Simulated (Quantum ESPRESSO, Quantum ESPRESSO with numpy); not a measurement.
# What limits the mobility in Ca2Ge

Aim: how strongly do carriers in Ca2Ge couple to the lattice, and what mobility can be expected? The cell was relaxed beforehand at this level; its volume lies 7.2 % under that of the starting entry.

Program: Quantum ESPRESSO 7.5. Level of theory: DFT LDA, scalar-relativistic, plane waves, PseudoDojo norm-conserving pseudopotentials. Results are calculated unless marked as measured.

### Step 1. Set-up

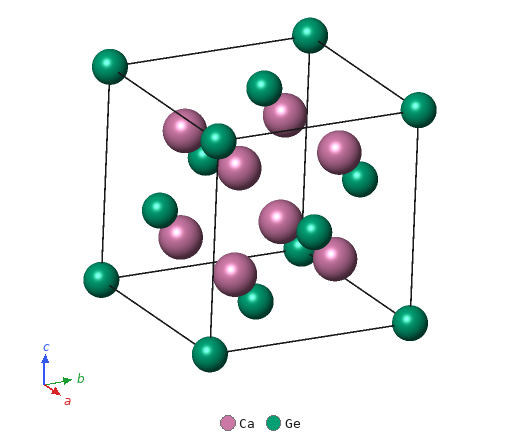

The starting structure, seen slightly off an axis (calcium pink, germanium teal). This picture shows the conventional cell, with its axes. Some periodic images of atoms are drawn too.

As a file:

```cif
data_structure
_symmetry_space_group_name_H-M 'P 1'
_symmetry_Int_Tables_number 1
_cell_length_a 4.9571
_cell_length_b 4.9571
_cell_length_c 4.9571
_cell_angle_alpha 60.000
_cell_angle_beta 60.000
_cell_angle_gamma 60.000
_cell_volume 86.13
loop_
_atom_site_label
_atom_site_type_symbol
_atom_site_fract_x
_atom_site_fract_y
_atom_site_fract_z
_atom_site_occupancy
Ca1 Ca 0.75000 0.75000 0.75000 1
Ca2 Ca 0.25000 0.25000 0.25000 1
Ge3 Ge 0.00000 0.00000 0.00000 1
```

### Step 2. Ground state

The self-consistent density of the unstrained cell, on which its band runs build.

scf.in reads:

```
&control
   calculation = 'scf'
   prefix = 'x'
   outdir = './tmp'
   pseudo_dir = './pseudo'
   tprnfor = .true.
   tstress = .true.
/
&system
   ibrav = 0
   nat = 3
   ntyp = 2
   ecutwfc = 78.0
   occupations = 'fixed'
   nbnd = 19
/
&electrons
   conv_thr = 1.0d-12
   mixing_beta = 0.7
   electron_maxstep = 100
/
ATOMIC_SPECIES
 Ca     40.0780  Ca.upf
 Ge     72.6300  Ge.upf
CELL_PARAMETERS angstrom
     0.000000000    3.505170264    3.505170264
     3.505170264    0.000000000    3.505170264
     3.505170264    3.505170264    0.000000000
ATOMIC_POSITIONS crystal
 Ca     0.750000000   0.750000000   0.750000000
 Ca     0.250000000   0.250000000   0.250000000
 Ge     0.000000000   0.000000000   0.000000000
K_POINTS automatic
 8 8 8 0 0 0
```

Launch:

```
> OMP_NUM_THREADS=1 mpirun -n 4 pw.x -nk 4 -in scf.in > scf.out
```

Output:

```text
Program PWSCF v.7.5

     This program is part of the open-source Quantum ESPRESSO suite
     for quantum simulation of materials; please cite
         "P. Giannozzi et al., J. Phys.:Condens. Matter 21 395502 (2009);
         "P. Giannozzi et al., J. Phys.:Condens. Matter 29 465901 (2017);
         "P. Giannozzi et al., J. Chem. Phys. 152 154105 (2020);
     in publications or presentations arising from this work. More details at

     Message from routine setup:
[...]
Total force =     0.000000     Total SCF correction =     0.000000

     Computing stress (Cartesian axis) and pressure

          total   stress  (Ry/bohr**3)                   (kbar)     P=       -0.06
  -0.00000041  -0.00000000  -0.00000000           -0.06       -0.00       -0.00
  -0.00000000  -0.00000041  -0.00000000           -0.00       -0.06       -0.00
  -0.00000000  -0.00000000  -0.00000041           -0.00       -0.00       -0.06

     Writing all to output data dir ./tmp/x.save/ :
     XML data file, charge density, pseudopotentials, collected wavefunctions

   JOB DONE.
[key lines of the parts left out:]
!    total energy              =    -333.31127131 Ry
convergence has been achieved in  13 iterations
```

The job ended after 30 s (4 MPI ranks of Arm Neoverse V2, shared host; peak memory 0.11 GiB; 2 min of CPU time).

Numbers from this step:

| Property | Result |
| --- | --- |
| free energy | -4534.9309 eV |
| energy per atom | -1511.6436 eV |
| volume per atom | 28.71 Å³ |
| pressure | -0.006000 GPa |
| gap on the ground-state mesh | 0.4490 eV |

At this level the gap is 0.45 eV on the k-mesh of the self-consistent run, which can miss the band edges.

### Step 3. Effective masses

Central differences along 13 directions give the curvature at each extremum. Two step lengths are used, which the caption names.

bands.in reads:

```
&control
  verbosity = 'high'
   calculation = 'bands'
   prefix = 'x'
   outdir = './tmp'
   pseudo_dir = './pseudo'
/
&system
  nbnd = 26
   ibrav = 0
   nat = 3
   ntyp = 2
   ecutwfc = 78.0
   occupations = 'fixed'
/
&electrons
  diago_full_acc = .true.
  diago_thr_init = 1.0d-9
   conv_thr = 1.0d-12
   mixing_beta = 0.7
   electron_maxstep = 100
/
ATOMIC_SPECIES
 Ca     40.0780  Ca.upf
 Ge     72.6300  Ge.upf
CELL_PARAMETERS angstrom
     0.000000000    3.505170264    3.505170264
     3.505170264    0.000000000    3.505170264
     3.505170264    3.505170264    0.000000000
ATOMIC_POSITIONS crystal
 Ca     0.750000000   0.750000000   0.750000000
 Ca     0.250000000   0.250000000   0.250000000
 Ge     0.000000000   0.000000000   0.000000000
K_POINTS crystal
 159
   0.000000000 -0.500000000 -0.500000000 1
   0.000000000 -0.477685393 -0.477685393 1
   0.022314607 -0.500000000 -0.477685393 1
   0.022314607 -0.477685393 -0.500000000 1
   0.015778810 -0.484221190 -0.468442380 1
  -0.015778810 -0.484221190 -0.500000000 1
   0.015778810 -0.468442380 -0.484221190 1
  -0.015778810 -0.500000000 -0.484221190 1
      [... 151 more points cut here ...]
```

Launch:

```
> OMP_NUM_THREADS=1 mpirun -n 4 pw.x -nk 4 -in bands.in > bands.out
```

Output:

```text
[banner, memory and clock lines left out]
Program PWSCF v.7.5

     Atomic positions and unit cell read from directory:
     ./tmp/x.save/

     Message from routine setup:
     using ibrav=0 with symmetry is DISCOURAGED, use correct ibrav instead

     G-vector sticks info

     bravais-lattice index     =            0
     lattice parameter (alat)  =       9.3675  a.u.
     unit-cell volume          =     581.2379 (a.u.)^3
     number of atoms/cell      =            3
     number of atomic types    =            2
     number of electrons       =        34.00
[...]
k =-0.6755 0.0000-0.0000 (  6766 PWs)   bands (ev):

[...]
12.0564  12.5293

          k =-0.7071 0.0316 0.0000 (  6766 PWs)   bands (ev):

[...]
12.0487  12.5451

          k =-0.7071 0.0000 0.0316 (  6766 PWs)   bands (ev):

[...]
12.0487  12.5451

     [... levels at further points cut ...]
          k =-0.6707-0.0364-0.0364 (  6770 PWs)   bands (ev):

[...]
-14.9744 -14.9743 -14.7361 -14.7356 -14.7229  -0.1478   4.4643   6.4633
     6.5445   7.0532   8.3103   9.0122  10.4496  10.4816  10.7362  10.7516
    12.0331  12.5311

     XML data file, pseudopotentials, collected wavefunctions
```

Wall time 2.2 min (4 MPI ranks); peak memory 0.09 GiB.

Numbers from this step:

| Item | Value |
| --- | --- |
| gap | 0.449 eV |
| least direct gap at the extrema | 0.449 eV |

Principal masses from central differences at 0.008 and 0.03 1/Å; none where several bands meet, where no mass tensor could be fitted or where the gap at the point is too small for a parabola; 0.04 and 0.08 1/Å away from Γ, extrapolated to zero step, since the plane-wave count jumps with k. Band extrema:

| band | point | k1 | k2 | k3 | valleys in the zone | degeneracy | E - E_VBM (eV) | direct gap there (eV) | m1 (m_e) | m2 (m_e) | m3 (m_e) | DOS mass of one valley (m_e) | conductivity mass (m_e) | non-parabolicity (1/eV) |
| --- | --- | --- | --- | --- | --- | --- | --- | --- | --- | --- | --- | --- | --- | --- |
| conduction | X | 0 | -0.5 | -0.5 | 3 | 1 | 0.449 | 0.449 | 0.346 | 0.346 | 0.495 | 0.39 | 0.385 | - |
| conduction | Γ | 0 | 0 | 0 | 1 | 1 | 1.407 | 1.942 | 0.185 | 0.185 | 0.185 | 0.185 | 0.185 | - |
| valence | X | 0 | -0.5 | -0.5 | 3 | 2 | 0 | 0.449 | - | - | - | - | - | - |

The refined gap is 0.449 eV, within a few meV of the value on the ground-state mesh.

### Step 4. Deformation potentials

Levels of different cells share no zero. Differences between bands need none; single edges are taken against the potential at the nuclei and a deep semicore band.

This step: DFT LDA, scalar-relativistic, plane waves, PseudoDojo norm-conserving pseudopotentials (Quantum ESPRESSO with numpy post-processing).

Numbers from this step:

```yaml
bulk_modulus: 41.1 GPa
conduction_volume_potential: 3.731 eV, from the deepest semicore band
valence_volume_potential: 2.255 eV, from the deepest semicore band
c11: 88 GPa
c12: 17.4 GPa
c44: 21.4 GPa
u_of_the_x_valleys: -2.444 eV, Herring-Vogt Xi_u of that conduction valley
effective_acoustic_potentials: 4.09 eV, electrons, as the scattering model takes them: the volume part, with a shear part where a uniaxial potential or b and d were obtained; below cubic symmetry the r.m.s. over the strain directions that were run, each counted once
volume_deformation_potential_of_the_gap: 1.476 eV, dE_gap/dlnV
pressure_coefficient_of_the_gap: -35.9 meV/GPa
```

Central differences at +-0.01; hydro per unit volume strain; trig: xy = yz = xz; mean over a degenerate set; potential at the nuclei: smooth potential under a Gaussian of 0.2 Å, mean over atoms; neither reference gives absolute potentials. Deformation, by row:

| strain | band | point | kx (Å⁻¹) | ky (Å⁻¹) | kz (Å⁻¹) | dE/d(strain), from the electrostatic potential at the nuclei (eV) | the same from the deepest semicore band (eV) | lowest branch less the mean (eV) | highest branch less the mean (eV) |
| --- | --- | --- | --- | --- | --- | --- | --- | --- | --- |
| hydro | conduction | X | -0.896 | 0 | 0 | 3.479 | 3.731 | - | - |
| hydro | valence | X | -0.896 | 0 | 0 | 2.003 | 2.255 | 0 | 0 |
| zz | conduction | X | -0.896 | 0 | 0 | 4.294 | 4.544 | - | - |
| zz | conduction | X | 0 | 0 | -0.896 | 1.85 | 2.1 | - | - |
| zz | valence | X | -0.896 | 0 | 0 | 0.598 | 0.847 | -0.773 | 0.773 |
| zz | valence | X | 0 | 0 | -0.896 | 4.82 | 5.07 | 0 | 0 |
| trig | conduction | X | -0.896 | 0 | 0 | -0.012 | -0.015 | - | - |
| trig | valence | X | -0.896 | 0 | 0 | -0.019 | -0.022 | -5.559 | 5.559 |

One per cent more volume, by uniform scaling, moves the gap of 0.45 eV by +15 meV.

### Step 5. Linear response at Γ

Polar scattering is set by the two dielectric constants and the longitudinal optical modes, which linear response at the zone centre gives.

This step: DFT LDA, scalar-relativistic, plane waves, PseudoDojo norm-conserving pseudopotentials (Quantum ESPRESSO 7.5).

ph.in reads:

```
phonons
&inputph
   prefix = 'x'
   outdir = './tmp'
   fildyn = 'g.dyn'
   tr2_ph = 1.0d-16
   epsil = .true.
/
0.000000000 0.000000000 0.000000000
```

scf.in is that of step 2.

Launch:

```
> OMP_NUM_THREADS=1 mpirun -n 4 ph.x -nk 4 -in ph.in > ph.out
```

Output:

```text
[banner, memory and clock lines left out]
Program PHONON v.7.5

     ./tmp/x.save/

     IMPORTANT: XC functional enforced from input :
     Exchange-correlation= PW
                           (   1   4   0   0   0   0   0)
     Any further DFT definition will be discarded
     Please, verify this is what you really want

     G-vector sticks info

     Reading collected, re-writing distributed wavefunctions in ./tmp/

     Number and degeneracy of irreps per q-point
       N         xq(1)         xq(2)         xq(3)   N irreps
[...]
freq (    1) =       0.146881 [THz] =       4.899407 [cm-1]
     freq (    2) =       0.146881 [THz] =       4.899407 [cm-1]
     freq (    3) =       0.146881 [THz] =       4.899407 [cm-1]
[...]
freq (    8) =       5.818142 [THz] =     194.072318 [cm-1]
     freq (    9) =       5.818142 [THz] =     194.072318 [cm-1]
 **************************************************************************

     Mode symmetry, O_h (m-3m)  point group:

     freq (   1-   3) =          4.9  [cm-1]   --> T_1u G_15  G_4- I
     freq (   4-   6) =        164.7  [cm-1]   --> T_1u G_15  G_4- I
     freq (   7-   9) =        194.1  [cm-1]   --> T_2g G_25' G_5+ R
```

It took 12 min on 4 MPI ranks; peak memory 0.22 GiB; 50 min of CPU time.

ε∞:

```
14.41  0.00  0.00
 0.00 14.41  0.00
 0.00  0.00 14.41
```

Born charge (rows field, columns displacement), before the sum rule (e), principal values of the symmetric part by kind of site:

| atom | atoms with these values | low | middle | high | mean |
| --- | --- | --- | --- | --- | --- |
| Ca1 | 2 | 1.89 | 1.89 | 1.89 | 1.89 |
| Ge3 | 1 | -3.80 | -3.80 | -3.80 | -3.80 |

In full for Ge3:

```
-3.80  0.00  0.00
 0.00 -3.80  0.00
 0.00  0.00 -3.80
```

Normalised displacements of the dynamical-matrix file; no sum rule. The modes at Γ (shares of kinetic energy by element, %):

| mode | frequency (cm⁻¹) | symmetry | Ca % | Ge % |
| --- | --- | --- | --- | --- |
| 1 | 4.9 | T_1u G_15 G_4- I | 52 | 48 |
| 2 | 4.9 | T_1u G_15 G_4- I | 52 | 48 |
| 3 | 4.9 | T_1u G_15 G_4- I | 53 | 47 |
| 4 | 164.7 | T_1u G_15 G_4- I | 48 | 52 |
| 5 | 164.7 | T_1u G_15 G_4- I | 48 | 52 |
| 6 | 164.7 | T_1u G_15 G_4- I | 48 | 52 |
| 7 | 194.1 | T_2g G_25' G_5+ R | 100 | 0 |
| 8 | 194.1 | T_2g G_25' G_5+ R | 100 | 0 |
| 9 | 194.1 | T_2g G_25' G_5+ R | 100 | 0 |

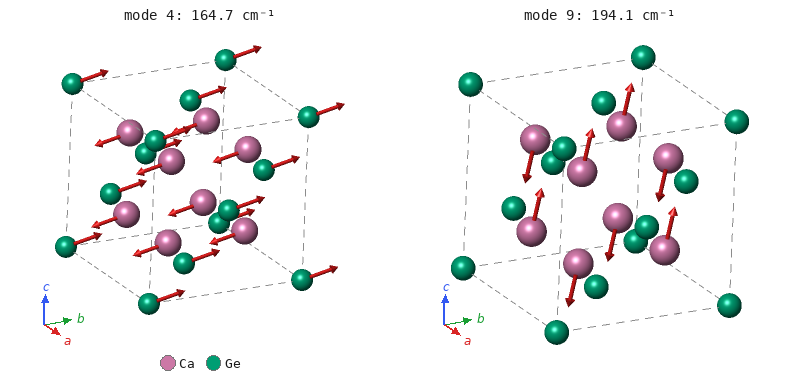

Displacement patterns of modes 4 and 9 at Γ; arrows are exaggerated. Some periodic images of atoms are drawn too.

### Step 6. Modes, infrared intensities and the static constant

The dynamical matrix is diagonalised with the sum rule, and the modes' dipoles give the ionic part of the static constant.

dynmat.in reads:

```
&input
   fildyn = 'g.dyn'
   asr = 'simple'
   fileig = 'dynmat.eig'
   lperm = .true.
/
```

Launch:

```
> dynmat.x -in dynmat.in > dynmat.out
```

Output:

```text
[banner, memory and clock lines left out]
Program DYNMAT v.7.5

     Reading Dynamical Matrix from file g.dyn
     ...Force constants read
     ...epsilon and Z* read
     A direction for q was not specified:TO-LO splitting will be absent

     Polarizability (A^3 units)
     multiply by 0.182869 for Clausius-Mossotti correction
        91.879600   -0.000000   -0.000000
        -0.000000   91.879600   -0.000000
         0.000000   -0.000000   91.879600

     IR activities are in (D/A)^2/amu units

# mode   [cm-1]    [THz]      IR
    1     -0.00   -0.0000    0.0000
[...]
... with zone-center polar mode contributions
[...]
0.000000   22.352850    0.000000
        -0.000000    0.000000   22.352850

0     0.000000  -0.000000   )
 (  0.698156  -0.000000     0.112152   0.000000    -0.000000   0.000000   )
 ( -0.000000   0.000000    -0.000000   0.000000     0.000000   0.000000   )
     freq (    9) =       5.816946 [THz] =     194.032434 [cm-1]
 ( -0.000000   0.000000     0.000000   0.000000     0.707107   0.000000   )
 ( -0.000000   0.000000    -0.000000   0.000000    -0.707107   0.000000   )
 (  0.000000   0.000000    -0.000000   0.000000     0.000000   0.000000   )
 **************************************************************************
```

Run time: 0.47 s. Hardware: 1 thread; peak memory 0.22 GiB.

Unit eigenvectors of the mass-weighted matrix after the sum rule; no LO-TO term. The modes at Γ (shares of kinetic energy by element, %):

| mode | frequency (cm⁻¹) | symmetry | Ca % | Ge % |
| --- | --- | --- | --- | --- |
| 1 | 0.0 | T_1u G_15 G_4- I | 52 | 48 |
| 2 | 0.0 | T_1u G_15 G_4- I | 52 | 48 |
| 3 | 0.0 | T_1u G_15 G_4- I | 52 | 48 |
| 4 | 164.6 | T_1u G_15 G_4- I | 48 | 52 |
| 5 | 164.6 | T_1u G_15 G_4- I | 48 | 52 |
| 6 | 164.6 | T_1u G_15 G_4- I | 48 | 52 |
| 7 | 194.0 | T_2g G_25' G_5+ R | 100 | 0 |
| 8 | 194.0 | T_2g G_25' G_5+ R | 100 | 0 |
| 9 | 194.0 | T_2g G_25' G_5+ R | 100 | 0 |

Each mode apart, no LO-TO term. Lines of the infrared spectrum (strongest = 100):

| position (cm⁻¹) | lines merged | label | IR intensity, relative |
| --- | --- | --- | --- |
| 165 | 3 | T_1u G_15 G_4- I | 100 |
| 194 | 3 | T_2g G_25' G_5+ R | 0.0 |

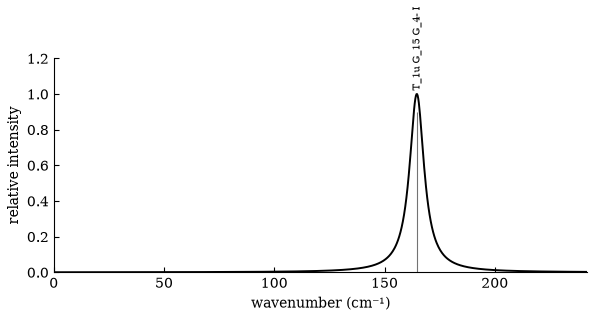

The infrared spectrum, broadened with Lorentzians of width 8 cm⁻¹; bars mark the lines.

ε₀ (ions relaxed, fixed cell):

```
22.35  0.00  0.00
 0.00 22.35  0.00
 0.00  0.00 22.35
```

### Step 7. Zone-centre modes with the field of longitudinal waves

dynmat.in reads:

```
&input
   fildyn = 'g.dyn'
   asr = 'simple'
   fileig = 'dynmat.eig'
   q(1) = 1.0
   q(2) = 0.0
   q(3) = 0.0
/
```

Launch:

```
> dynmat.x -in dynmat.in > dynmat.out
```

Output:

```text
[banner, memory and clock lines left out]
Program DYNMAT v.7.5

     Reading Dynamical Matrix from file g.dyn
     ...Force constants read
     ...epsilon and Z* read

     Polarizability (A^3 units)
     multiply by 0.182869 for Clausius-Mossotti correction
        91.879600   -0.000000   -0.000000
        -0.000000   91.879600   -0.000000
         0.000000   -0.000000   91.879600

     IR activities are in (D/A)^2/amu units

# mode   [cm-1]    [THz]      IR
    1     -0.00   -0.0000    0.0000
    2     -0.00   -0.0000    0.0000
    3      0.00    0.0000    0.0000
[...]
freq (    7) =       5.816946 [THz] =     194.032434 [cm-1]
 ( -0.000000   0.000000     0.096745   0.000000    -0.700457   0.000000   )
 ( -0.000000   0.000000    -0.096745   0.000000     0.700457   0.000000   )
 (  0.000000   0.000000    -0.000000   0.000000    -0.000000   0.000000   )
     freq (    8) =       5.816946 [THz] =     194.032434 [cm-1]
[...]
freq (    9) =       6.148424 [THz] =     205.089351 [cm-1]
[...]
( -0.557453   0.000000     0.000000   0.000000    -0.000000   0.000000   )
 (  0.615217  -0.000000    -0.000000   0.000000     0.000000  -0.000000   )
 **************************************************************************
```

Run time: 0.47 s. Hardware: 1 thread; peak memory 0.22 GiB.

(Part 1 of 2 ends here.)

[Launcher and loader lines and one remark on files are left out of these logs.]

[Logs are printed without paths, hosts, clocks, repeated set-up lines and the standing remarks that a program may print on its own settings, such as how far it seeks lower states.]

[Hosts, paths, dates, database ids (printed as entryN), source tags and the programs' standing remarks are cut or masked in the printed files.]
